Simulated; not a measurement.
# CsLuS2 (R-3m): As_Cs, q = +1, part 2 of 2

One charge state (+1) of a substitutional impurity in CsLuS2 (R-3m), run in a cell of 24 host atoms with 1 Cs taken out and 1 As put in.

Plane-wave PAW DFT, PBEsol; relaxation and single points of a defect supercell at fixed charge in a uniform background.

So far: The structure; Geometry, PBEsol.

### 2. Geometry, PBEsol (continued)

Level of this step: plane-wave PAW DFT, PBEsol; relaxation of all atoms of a defect supercell at fixed charge in a uniform background.

The steps of the relaxation:

```tsv
step	energy less that of the first step (eV)	largest force component (eV/Å)
1	0.0000	0.5539
2	-0.3452	0.4908
3	-0.4864	0.2652
4	-0.6077	0.3426
5	-0.8397	0.9611
6	-1.2728	1.4653
7	-1.7643	1.0996
8	-2.1391	0.4764
9	-2.3334	0.4195
10	-2.4664	0.2540
11	-2.4946	0.0678
12	-2.5009	0.0444
13	-2.5026	0.0259
```

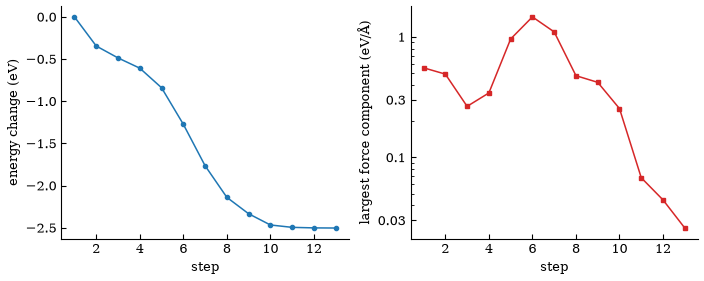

Energy and largest force along the relaxation.

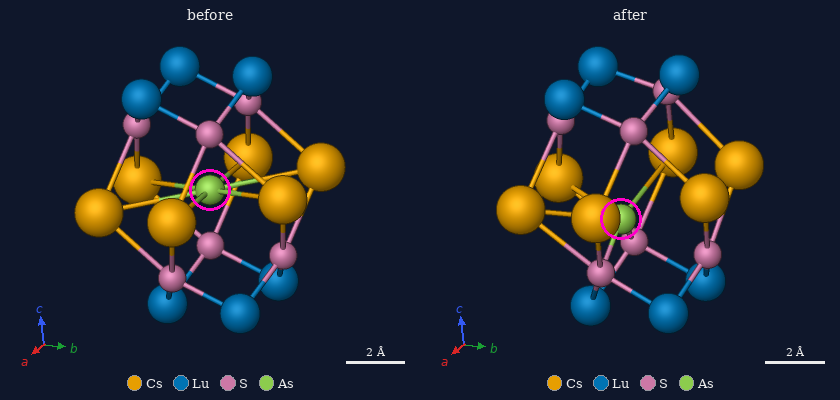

Before and after: the atoms that start within 5 Å of the centre. As21, which moves most, is ringed if it is among them.

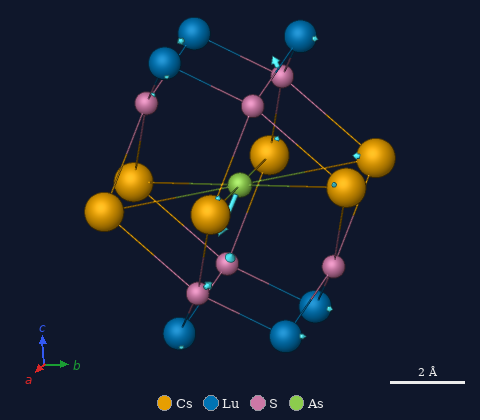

Displacements in the relaxation from the typed sites near the centre, scaled, the mean shift taken out; the longest in the cell stands for 1.20 Å.

The atoms that moved most (Å, from the sites as typed, ahead of the random displacement, the mean shift of all atoms taken out):

```tsv
atom	dx	dy	dz	length
As21	0.503	0.341	-1.037	1.202
S8	-0.251	0.140	0.176	0.337
S11	0.098	0.039	0.319	0.336
S20	-0.068	-0.242	0.105	0.273
Lu6	0.184	0.066	-0.086	0.214
Cs1	0.113	0.150	0.053	0.195
Lu22	-0.131	-0.113	-0.024	0.175
Lu10	-0.136	-0.042	-0.030	0.145
```

Final coordinates:

```xyz
24
Lattice="-3.9512 6.8437 0.0000 -11.8537 0.0000 0.0000 -1.9756 1.1406 7.9073" Properties=species:S:1:pos:R:3 pbc="T T T"
Cs    0.1086    0.1506    0.0436
Lu   -3.9483    2.2523    3.9999
S    -2.0364    1.0854    2.5444
S    -5.9560    3.3966    5.4292
Cs   -3.9354   -0.0189    0.0449
Lu   -7.7223    2.3476    3.8578
S    -5.9445    1.1165    2.5347
S   -10.1329    3.5621    5.5516
Cs   -7.9542   -0.0502    0.0993
Lu  -11.9936    2.2403    3.9147
S    -9.7838    1.1801    2.8322
S   -13.8733    3.4066    5.3825
Cs   -1.8827    3.4148    0.0034
Lu   -5.9407    5.7098    4.0207
S    -4.0320    4.5184    2.5408
S    -7.9641    6.8235    5.3698
Cs   -5.9377    3.4739    0.0368
Lu   -9.8697    5.6899    3.8520
S    -7.9473    4.5058    2.5761
S   -11.9261    6.6020    5.4797
As   -9.3794    3.7632   -1.0466
Lu  -13.9646    5.5907    3.9197
S   -11.9002    4.5285    2.5544
S   -15.8360    6.8515    5.3970
```

The largest force component ends at 0.0259 eV/Å, within the tolerance of 0.03 eV/Å. The energy fell by 2.50 eV, counted from the randomly displaced start.

Neighbours of As21 at the end:

```tsv
atom	distance (Å)
S8	2.238
S20	2.262
S12	3.282
Lu18	3.446
Cs5	3.577
Cs17	3.620
S19	3.966
Lu22	3.991
Lu10	4.023
```

Among the atoms that came to bonding distance: S8–As21 2.24 Å (from 3.40); S20–As21 2.26 Å (from 3.40).

### 3. Levels and charges at this geometry

Defect states can disperse in a cell of this size, so the energy is taken again at a 2×2×2 shifted mesh, on the relaxed structure. This run also reports how far each state near the gap is spread, and the spin density at the nuclei.

The sampling is now a 2×2×2 shifted mesh.

File qp1_M1.point/input.yaml:

```yaml
crystal:
  checkpoint: "../qp1_M1.relax.run"
  host: checkpoint
total_charge: 1
basis:
  ecutwfc: 420
  xc_grid: 2
hamiltonian:
  xc: pbesol
kpoints:
  mp_grid: { grid: [2, 2, 2], shift: [0.5, 0.5, 0.5] }
magnetization:
  spin_polarized: true
  initial_magnetization: 1
  spin_locking: { lock_magnetization: hard }
scf:
  occupations: { method: fermi_dirac, width: 0.01 }
  max_iter: 100
output:
  forces: true
  eigenvalues: true
  charged_corrections:
    epsilon: [5.65, 5.65, 4.94]
    static_epsilon: [14.45, 14.45, 10.27]
    defect_position: [0.5, 0.666667, 0.0]
  eigenstates: { localisation: true }
  populations: true
  efg: {}
checkpoint:
  read: "../qp1_M1.relax.run"
  write: "../qp1_M1.point.run"
  compress: false
  write_wavefunctions: false
  write_every: 100000
```

On the command line:

```
> dft run input.yaml --threads 2 --pin off --max-ram 3768MiB --backend cpu --events-out ev --progress --plain --runs-dir out
```

Numbers of over 12 decimals in the logs are rounded to 6 here.

The program printed:

```text
[...]
crystal.checkpoint: the structure is that of <dir>, a `relax` run, at its step 13: its result, under pbesol at a charge of 1 e; 24 atoms read, 0 with a starting moment; crystal.structure_sha256 for this input is
Lu: projections on atomic orbitals take those of the free atom [Kr 4d10] 4f14 5s2 5p6 5d1 6s2, of charge +0.00 (hamiltonian.pseudopotentials.projection_atoms); the dataset's partial waves leave at most 5.1e-5 of an orbital's norm unspanned inside its sphere
Cs, Lu: output.efg is read without spin–orbit coupling, which moves field gradients at and beside such atoms by some per cent and up to a factor of two; PAW files take it under magnetization.noncollinear and magnetization.spin_orbit
[...]
Crystal: 24 atoms, lattice volume = 641.465 Å³
Basis set: ecut = 420 eV, 12569 PW (Γ), exchange–correlation on 108×160×120 points (8 copies of the dense FFT grid, shifted against one another)
Bands: 170, of which v1, the nominal top of the filled ones, is band 141 counted from 1 (140 counted from 0)
Symmetry: 1 space group operations
[...]
k-points: 4 of 8 (time reversal used)
[...]
Stability of the state it starts from, as read at its close in the collinear treatment: not read negative (Ritz values of 1 − χ₀K, real part plus size of imaginary part, from 1.1 to 1.2, by its mixing steps under no symmetry); [...]
Starting moments: Σ|m| = 1 μB on 24 of 24 sites; this step starts from the density that it was given
[...]
iter 1 solved again at ethr=2.32e-5 eV; its pass at ethr=3.10e-3 eV (dr2=6.52e-2 eV) is discarded
[...]
SCF iter  10: F=-131078.880146 eV  HF=-131078.880146 eV  |F-HF|=2.57e-8  |Δ(HF+E_count)|=   1.27e-7  Δρ=8.97e-7 (↑8.85e-7 ↓8.97e-7)  dr2=5.40e-8  dr2_m=4.22e-11  M=1.000 μB ∫|m|=1.071 μB  ethr=3.56e-11  ⟨swp⟩=8.1  Hψ=9360  notcnv=0
SCF 1 converged in 10 iterations: F = -131078.880146 eV  dr2 = 5.40e-8
[...]
SCF converged after 10 iterations
[...]
Magnetization: 1.0000 μB (141.0000 up, 140.0000 down)
Absolute magnetization: 1.0683 μB (∫|ρ↑−ρ↓|, with the PAW one-centre terms)
[...]
Per-site moments (μB) at R_I (Å): [(0.000304159, 1.373993), (0.00729246, 1.088557), (0.00310037, 1.076304), [... 21 left out ...]
Free energy (F): -131078.880146 eV
[...]
Internal energy: -131078.880146 eV  (E = F + TS)
E sigma→0 (E₀):  -131078.880146 eV
Fermi energy:    8.194749 (↑ 8.791009, ↓ 7.959593) eV
[...]
--- Forces (eV/Å), atoms counted from 1 ---
  atom   1  Cs     0.02158074    -0.00328064     0.04223148
  atom   2  Lu    -0.10370749     0.02664799    -0.02707945
  [... 5 atoms left out ...]
  atom   8  S      0.13166691    -0.24767778    -0.15620550
  atom   9  Cs    -0.03794903     0.05760157     0.04346670
  [... 1 atom left out ...]
  atom  11  S     -0.18439594    -0.08849619    -0.20679247
  atom  12  S     -0.00808192    -0.10019190     0.09183000
  atom  13  Cs    -0.03118182     0.01204362     0.01860900
  [... 5 atoms left out ...]
  atom  19  S      0.13194915     0.18943874    -0.16525085
  atom  20  S      0.11659974     0.16160809     0.03986341
  atom  21  As    -0.14985616     0.04105424     0.02553575
  [... 1 atom left out ...]
  atom  23  S      0.09311874     0.07685569     0.09360129
  [... 1 atom left out ...]
  max |Σ_I F_I| component: 3.31e-5 eV/Å
--- PAW observables at the nuclei: V_zz in 10²¹ V/m², potentials from the cell's mean, atoms counted from 1 ---
  atom   1  Cs V_zz =   -15.646943   η = 0.2860   by run symmetry: allowed
            electrostatic potential = -9376.482981 V   contact ρ = 1897987.326989 e/Å³   contact ρ_s (e/Å³): all electrons -0.007735, valence -0.008612
  [... 12 lines on atoms farther from the defect left out ...]
  atom   8  S  V_zz =   +14.550490   η = 0.1360   by run symmetry: allowed
[...]
atom   9  Cs V_zz =   -14.677914   η = 0.4232   by run symmetry: allowed
[...]
atom  11  S  V_zz =    -1.870791   η = 0.6012   by run symmetry: allowed
[...]
atom  12  S  V_zz =    +1.964625   η = 0.6088   by run symmetry: allowed
[...]
atom  13  Cs V_zz =   -16.039359   η = 0.3092   by run symmetry: allowed
[...]
atom  19  S  V_zz =    +0.362651   η = 0.8848   by run symmetry: allowed
[...]
atom  20  S  V_zz =   +14.611049   η = 0.1431   by run symmetry: allowed
[...]
atom  21  As V_zz =   -17.892549   η = 0.6666   by run symmetry: allowed
[...]
atom  23  S  V_zz =    -0.755816   η = 0.6858   by run symmetry: allowed
[...]
F Makov-Payne    = n/a  (the rows are of the electrons' constant alone; dft place-levels tells what screens the charge)
[...]
--- Band table (eV; the first three rows and the last of 8) ---
[...]
[... further k-points left out ...]
--- Löwdin populations: 24 sites ---
  site symbol       q [e]    m [muB]
     0     Cs      8.1860     0.0005
     1     Lu     24.4364     0.0139
  [... 5 atoms left out ...]
     7      S      6.2981     0.0560
     8     Cs      8.1933     0.0007
  [... 1 atom left out ...]
    10      S      6.4732     0.0026
    11      S      6.4807     0.0597
    12     Cs      8.1902     0.0006
  [... 5 atoms left out ...]
    18      S      6.4248     0.0123
    19      S      6.2971     0.0495
    20     As     14.7501     0.6906
  [... 1 atom left out ...]
    22      S      6.5267     0.0034
  [... 1 atom left out ...]
  spilling = 0.003615 (of n_electrons = 281.000000)
```

It took 2.2 min on 2 threads of Arm Neoverse V2, shared host; peak memory 1.8 GiB.

The column dr2 measures how far the density is from self-consistency, as an energy; F and HF (Harris–Foulkes) agree once it is small.

Under PBEsol at a 2×2×2 shifted mesh the largest force component on this structure is 0.25 eV/Å, so it isn't at rest in these settings.

From eigenstates.tsv, first k-point; energies on the run's zero. The participation number counts the atoms that a state is spread over, of 24; bands count from 0.

```tsv
spin	band	energy (eV)	occupation	participation	largest share on	share
down	134	6.743	1.00	12.7	S23	0.17
down	135	6.904	1.00	12.2	S24	0.13
down	136	6.986	1.00	10.2	S15	0.17
down	137	7.067	1.00	13.1	S16	0.13
down	138	7.312	1.00	14.5	S16	0.11
down	139	7.400	1.00	10.2	S11	0.16
down	140	8.529	0.00	3.1	As21	0.55
down	141	9.932	0.00	7.4	As21	0.28
down	142	10.113	0.00	14.5	As21	0.17
down	143	10.341	0.00	16.2	As21	0.13
down	144	10.510	0.00	16.3	Lu18	0.12
up	135	6.881	1.00	12.2	S24	0.13
up	136	6.976	1.00	10.1	S15	0.17
up	137	7.045	1.00	13.3	S3	0.13
up	138	7.287	1.00	14.4	S16	0.12
up	139	7.384	1.00	10.1	S11	0.16
up	140	7.842	1.00	3.9	As21	0.47
up	141	9.805	0.00	6.3	As21	0.31
up	142	10.042	0.00	11.2	As21	0.22
up	143	10.287	0.00	18.3	As21	0.11
up	144	10.479	0.00	16.4	Lu18	0.12
up	145	10.586	0.00	19.8	Lu6	0.09
```

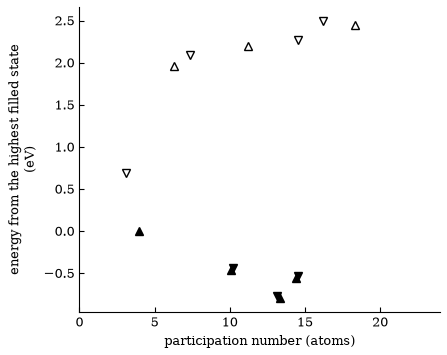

States next to the filling edge at the first k-point: energy against spread. Filled marks are occupied, open marks empty; triangles up and down are the spins.

Under PBEsol at the first k-point of a 2×2×2 shifted mesh, the highest filled state is spin up, spread over 4 of 24 atoms, and the lowest empty one, 0.69 eV above it, is spin down, spread over 3 of 24 atoms.

Löwdin populations of the atoms near the centre, and their excess over far atoms of the same element, which can also hold differences between inequivalent host sites (the log counts sites from 0):

```tsv
atom	distance from the centre (Å)	electrons	excess
As21	1.21	14.750	-
S8	3.08	6.298	-0.228
S20	3.17	6.297	-0.229
S19	3.40	6.425	-0.101
S12	3.43	6.481	-0.045
S23	3.44	6.527	0.001
S11	3.61	6.473	-0.053
Cs1	3.77	8.186	-
```

The largest moments in the atoms' spheres: As21 0.24, S12 0.05, S8 0.03, S20 0.03, Cs5 0.01, S19 0.01 μB.

Contact couplings A = (2/3) μ0 ge μB gN μN ρs / (2S h), for each element's most abundant magnetic isotope:

```tsv
atom	isotope	distance from the centre (Å)	contact spin density (e/Å³)	A (MHz)
As21	75As	1.21	-0.524	-59.7
Lu22	175Lu	4.63	0.611	46.2
Lu10	175Lu	4.60	0.605	45.7
Lu2	175Lu	6.02	0.528	40.0
Cs5	133Cs	3.94	0.361	31.6
S12	33S	3.43	0.447	22.8
Cs17	133Cs	3.94	0.212	18.5
Lu18	175Lu	4.47	0.0716	5.4
Lu14	175Lu	6.07	0.0478	3.6
Lu6	175Lu	4.55	0.0424	3.2
```

### 4. Outcome

```
charge                                                                 : +1
total moment                                                           : 1.00 μB, locked in the input
energy gained in the first finished relaxation of this state as set up : 2.50 eV, from the randomly displaced start
largest displacement from the ideal sites                              : 1.20 Å
neighbours of As21                                                     : S 2.24, S 2.26, S 3.28, Lu 3.45, Cs 3.58, Cs 3.62 Å
move of As21 off its site                                              : 1.20 Å
highest filled state at the first k-point                              : spin up, spread over 4 of 24 atoms
lowest empty state at the first k-point                                : 0.69 eV above it, spin down, spread over 3 of 24 atoms
```

In words: At charge +1 the cell relaxes by 2.50 eV from its start (a figure that depends in part on that start) in its first finished relaxation; after the last one (PBEsol) atoms stand up to 1.20 Å from the ideal sites; at the first k-point the highest filled state is spread over 4 of 24 atoms and the lowest empty one lies 0.69 eV above it. The energy fell by 2.503 eV from the randomly displaced start; against the sites as typed, As21 ends farthest off, by 1.20 Å, once the mean shift is taken out. As21 ends 1.21 Å from where it was put, so the defect's name tells the start alone. Keep in mind: the images are only 7.9 Å apart; PBEsol makes the gap too small and tends to spread out bound carriers; spin–orbit coupling, which can matter with heavy atoms, is left out; force components of up to 0.25 eV/Å remain in a run at the final settings.

[Logs are printed without paths, hosts, clocks, repeated set-up lines and the standing remarks that a program may print on its own settings, such as how far it seeks lower states.]

[Hosts, paths, dates, database ids (printed as entryN), source tags and the programs' standing remarks are cut or masked in the printed files.]

[A defect's name tells the site on which it was built; relaxed atoms can leave that site.]

[For some hosts the program warned that the k-mesh of the response run may be too coarse for force constants and the static dielectric constant; such warnings are not shown here.]
